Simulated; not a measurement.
## Run report: Rh, single-point calculation

The run: single-point calculation of Rh (2 atoms in the cell). Method and program: DFT PBEsol, scalar-relativistic, plane waves, PAW, PAW set soft_1, no spin polarisation.

The structure derives from a Materials Project entry. Figures and captions count atoms from 1; the log counts them from 0 in places.

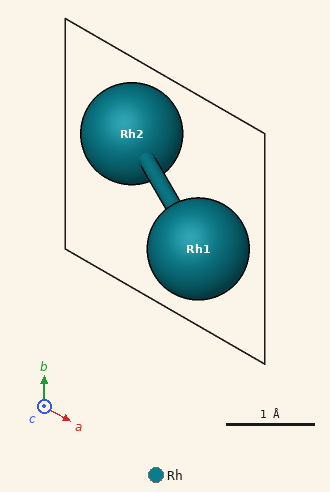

Figure 1. The structure as given in the input (ball-and-stick view of the cell of the calculation, along the c axis; atoms are numbered from 1 in the order of the input). Near neighbours in the crystal (not all of them lie inside the picture): Rh has 12 Rh at 2.55 to 2.63 Å.

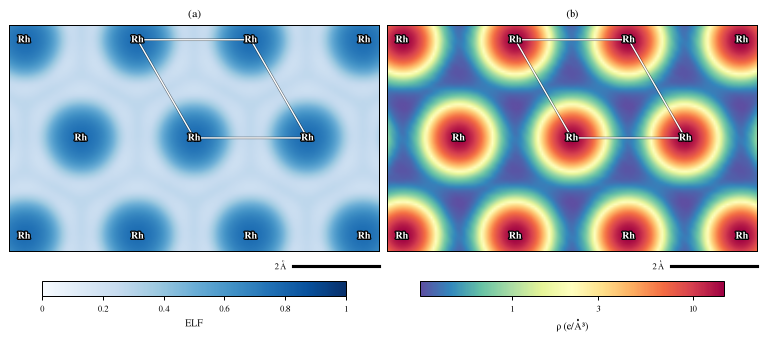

Figure 2. (a) electron localisation function; (b) valence pseudo-density on the (001) plane of the conventional cell. Atoms in the plane: Rh. Rh–Rh (2.63 Å): the density is about 0.42 e/Å³ at the midpoint; the ELF is about 0.25 at the midpoint (no localised pair between them). Away from the nuclei the density in this plane falls to 0.31 e/Å³ at its lowest. The strong features right at Rh lie inside the PAW spheres (semicore, d or f shells) and say nothing about bonding. The fields are those of the smooth PAW valence density.

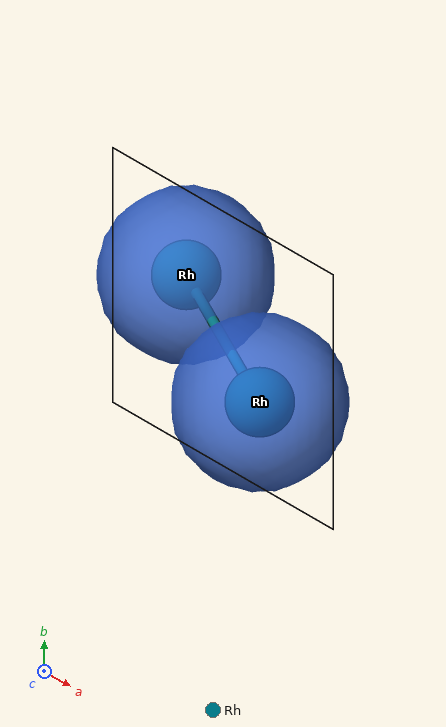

Figure 3. Isosurface of the valence charge density (pseudo) at 1 e/Å³ (blue), seen along the c axis. Sticks mark near contacts. The outline is the cell set on symmetry axes. At this value the density breaks into separate islands; it holds about 75 % of the electrons treated as valence (semicore included). It is pinched off along the Rh–Rh (2.55 Å) and Rh–Rh (2.63 Å) contacts. On the grid the lowest density along these lines, outside the cores, is 0.48 e/Å³ (Rh–Rh, 2.55 Å) and 0.42 e/Å³ (Rh–Rh, 2.63 Å).

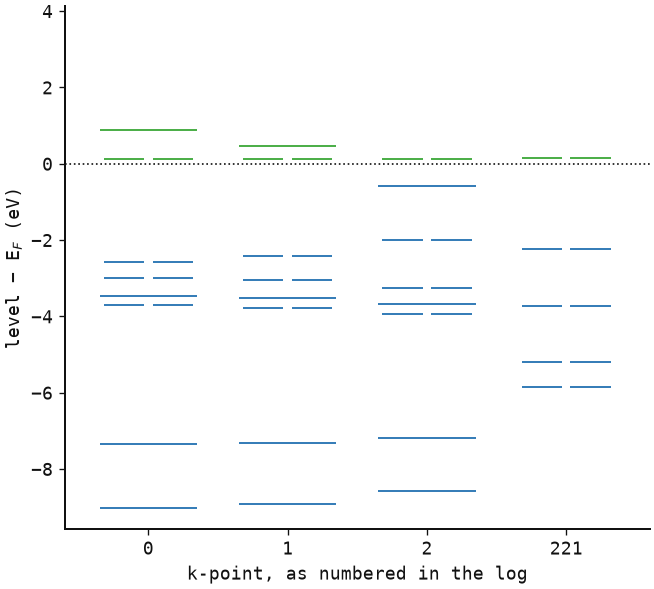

Figure 4. Kohn–Sham levels near the Fermi level (dotted) at the few k-points that the log prints; levels within 0.02 eV of each other stand side by side. The system is metallic on the full mesh.

These pictures come from the run below.

The input
```yaml
crystal:
  lattice:
    - [2.6261, 0.0, 0.0]
    - [-1.31305, 2.2742693129, 0.0]
    - [0.0, 0.0, 4.1129]
  atoms:
    - { symbol: Rh, position: [0.6666666667, 0.3333333333, 0.75] }
    - { symbol: Rh, position: [0.3333333333, 0.6666666667, 0.25] }
basis:
  ecutwfc: 420
kpoints:
  mp_grid: { grid: [18, 18, 10] }
hamiltonian:
  xc: pbesol
  pseudopotentials: { kind: paw, paw: { folder: soft_1 } }
scf:
  occupations: { method: gaussian, width: 0.15 }
output:
  forces: true
  stress: true
  eigenvalues: true
  write_density: true
  write_potential: true
  elf: true
  volumetric_format: npy
```

Run as:
```bash
dft run input.yaml --threads 1 --pin off --max-ram 2048MiB --backend cpu --events-out ev --progress --plain --runs-dir out
```

Output
```
Warning: [file] the record states the generating functional pbe (its physics header spells it `PBE`), which answers neither for hamiltonian.xc's functional nor for the pbesol family's — results may be inconsistent (PPs are generated against a specific XC)
Engine: dft, aarch64-unknown-linux-gnu
Pseudopotentials: kind: paw
Pseudopotential: Rh, paw, valence charge 17, recommended cutoff 420 eV (normal), [file]
Functional definition: PBEsol
  exchange = pbesol_x
  correlation = pbesol_c
Crystal: 2 atoms, lattice volume = 24.564 Å³
Basis set: ecut = 420 eV, 487 PW (Γ), exchange–correlation on 36×36×60 points (8 copies of the dense FFT grid, shifted against one another)
Bands: 21, of which v1, the nominal top of the filled ones, is band 17 counted from 1 (16 counted from 0)
Symmetry: 24 space group operations
Space group: P63/mmc (ITA 194), of the structure as read, at distance tolerance 2.9e-5 Å
k-points: 222 of 3240
Non-local potential: Rh, projectors of the file, l = 0: 3, l = 1: 2, l = 2: 2, l = 3: 1
PAW form: soft (Blöchl's): semilocal exchange-correlation on the pseudo side does not see the compensation charge
PAW frozen core: Rh, regenerated for the run's functional, and the local potential with it (the file was generated under x = pbe(κ = 0.804, μ = 0.2195149727645171), c = pbe(β = 0.06672455060314922))
PAW one-centre angular grid: Rh, 590 points (default); XC on 64 Gauss nodes
Initial density: superposition of atomic densities (chi_scale 0.1, normalization cell)
Initial wavefunctions: pseudopotential atomic-orbital guess
Functional: x = pbesol(κ = 0.804, μ = 0.12345679012345678), c = pbesol(β = 0.046)
SCF iter   1: F=—  HF=-12678.257409 eV  |F-HF|=—  |Δ(HF+E_count)|=         —  Δρ=1.20e-1  dr2=3.13e0  ethr=3.10e-3  ⟨swp⟩=4.5  Hψ=17813  notcnv=0
preconditioner: auto → none  [metal: Δε(μ)=0.003 eV  Ē_g=8.731 eV  σ=0.150 eV  W_gap=0.01  n_scr=8 (ndim 8)  ℏωp=31.8 eV  f_vac=0.000  D(μ)=2.45/eV (n_scr^D=34)  sad-step TF]
SCF iter   2: F=—  HF=-12677.481406 eV  |F-HF|=—  |Δ(HF+E_count)|=   7.76e-1  Δρ=6.20e-2  dr2=8.19e-1  ethr=3.10e-3  ⟨swp⟩=2.5  Hψ=9252  notcnv=0  defer=2
SCF iter   3: F=—  HF=-12677.228524 eV  |F-HF|=—  |Δ(HF+E_count)|=   2.53e-1  Δρ=4.50e-3  dr2=2.39e-3  ethr=2.41e-3  ⟨swp⟩=2.0  Hψ=7468  notcnv=0  defer=2
SCF iter   4: F=—  HF=-12677.228864 eV  |F-HF|=—  |Δ(HF+E_count)|=   3.40e-4  Δρ=3.68e-4  dr2=1.69e-5  ethr=7.03e-6  ⟨swp⟩=2.3  Hψ=9995  notcnv=0  defer=2
SCF iter   5: F=—  HF=-12677.228863 eV  |F-HF|=—  |Δ(HF+E_count)|=   9.78e-7  Δρ=1.23e-4  dr2=1.85e-6  ethr=4.96e-8  ⟨swp⟩=2.8  Hψ=8835  notcnv=0  defer=2
SCF iter   6: F=-12677.228863 eV  HF=-12677.228863 eV  |F-HF|=2.99e-8  |Δ(HF+E_count)|=   5.29e-7  Δρ=2.20e-5  dr2=5.10e-8  ethr=2.94e-10  ⟨swp⟩=5.9  Hψ=29835  notcnv=0
SCF 1 converged in 6 iterations: F = -12677.228863 eV  dr2 = 5.10e-8
  greatest PAW one-centre occupation: 0.999 electrons in one spin orbital (limit 2), on the Rh atom at site 1 (counted from 0), in its partial waves of l = 0
SCF converged after 6 iterations
Free energy (F): -12677.228863 eV
Harris-Foulkes:  -12677.228863 eV  (|F-HF|=2.99e-8)
Internal energy: -12677.199612 eV  (E = F + TS)
E sigma→0 (E₀):  -12677.214237 eV
Entropy (-TS):   -0.029250 eV (-14.625 meV/atom)
Fermi energy:    25.843929 eV
--- Per-component energies (eV) ---
  E_band       = -72.531039
  E_kinetic    = 1085.526656
  E_local      = -2671.841502  (includes V_loc(G=0)·N_el)
  E_nonlocal   = 600.970835
  E_hartree    = 1002.767560
  E_xc         = -405.236742
  E_vxc        = -510.620166  (∫ρ·V_xc dr)
  E_paw        = -7081.924385  (= ΣΔE_a)
  E_vpaw       = -582.094375  (= ΣTr[D̂ρ^β])
  E_aug_tail   = 0.000217  (compensation charges beyond the density's cutoff)
  E_ewald      = -5208.014652
  E_core_change = 0.552401  (= ΣΔE_core)
  E_smearing   = -0.029250  (= −TS)
  E_closure    = -0.000000  (closes the sum)
  Σ components = -12677.228863   (vs F -12677.228863, Δ=0.00e0)
--- Forces (eV/Å), atoms counted from 1 ---
  atom   1  Rh    -0.00000000    -0.00000000     0.00000000
  atom   2  Rh    -0.00000000     0.00000000    -0.00000000
  max |Σ_I F_I| component: 2.78e-17 eV/Å
--- Stress (GPa, compression-positive) ---
       33.030714      -0.000000      -0.000000
        0.000000      33.030714      -0.000000
       -0.000000      -0.000000      47.228576
  P = ⅓ Tr σ = 37.7633 GPa (377.633 kbar)
--- Band table (eV; the first three rows and the last of 222) ---
  k-point 0: bands = ["-53.4771", "-53.2592", "-21.9633", "-20.9670", "-20.9670", "-20.7836", "-20.7836", "-20.7732", "16.8078", "18.4888", "22.1393", "22.1393", "22.3888", "22.8565", "22.8565", "23.2572", "23.2572", "25.9643", "25.9643", "26.7290", "36.0793"]
  k-point 1: bands = ["-53.4718", "-53.2647", "-21.9354", "-20.9626", "-20.9626", "-20.8036", "-20.7881", "-20.7881", "16.9282", "18.5327", "22.0543", "22.0543", "22.3302", "22.7830", "22.7830", "23.4346", "23.4346", "25.9735", "25.9735", "26.3024", "36.6259"]
  k-point 2: bands = ["-53.4566", "-53.2804", "-21.8541", "-20.9497", "-20.9497", "-20.8916", "-20.8013", "-20.8013", "17.2752", "18.6531", "21.9115", "21.9115", "22.1745", "22.5921", "22.5921", "23.8456", "23.8456", "25.2715", "25.9689", "25.9689", "38.0086"]
  k-point 221: bands = ["-53.2521", "-53.2521", "-21.6851", "-21.6851", "-21.3822", "-21.3822", "-20.9551", "-20.9551", "20.0040", "20.0040", "20.6392", "20.6392", "22.1080", "22.1080", "23.6085", "23.6085", "25.9932", "25.9932", "33.9277", "33.9277", "36.2521"]
```

Key numbers

| quantity | value |
| --- | --- |
| outcome | converged |
| space group (tolerance 0.01 Å) | P6₃/mmc (194) |
| electrons treated | 34 |
| free energy | −12677.2289 eV |
| Fermi energy | 25.844 eV |
| gap on the k-point mesh | none (metallic) |
| pressure | 37.76 GPa |
| largest force (length of the vector) | under 0.001 eV/Å |
| hardware | 1 thread of Arm Neoverse N1, 98 GiB of memory available, shared host |
| wall time | 13 s |
| peak memory | 0.35 GiB |

The program warns: the PAW datasets were made with another functional. The cell is under a pressure of 38 GPa at this level, so it is not at its equilibrium volume.
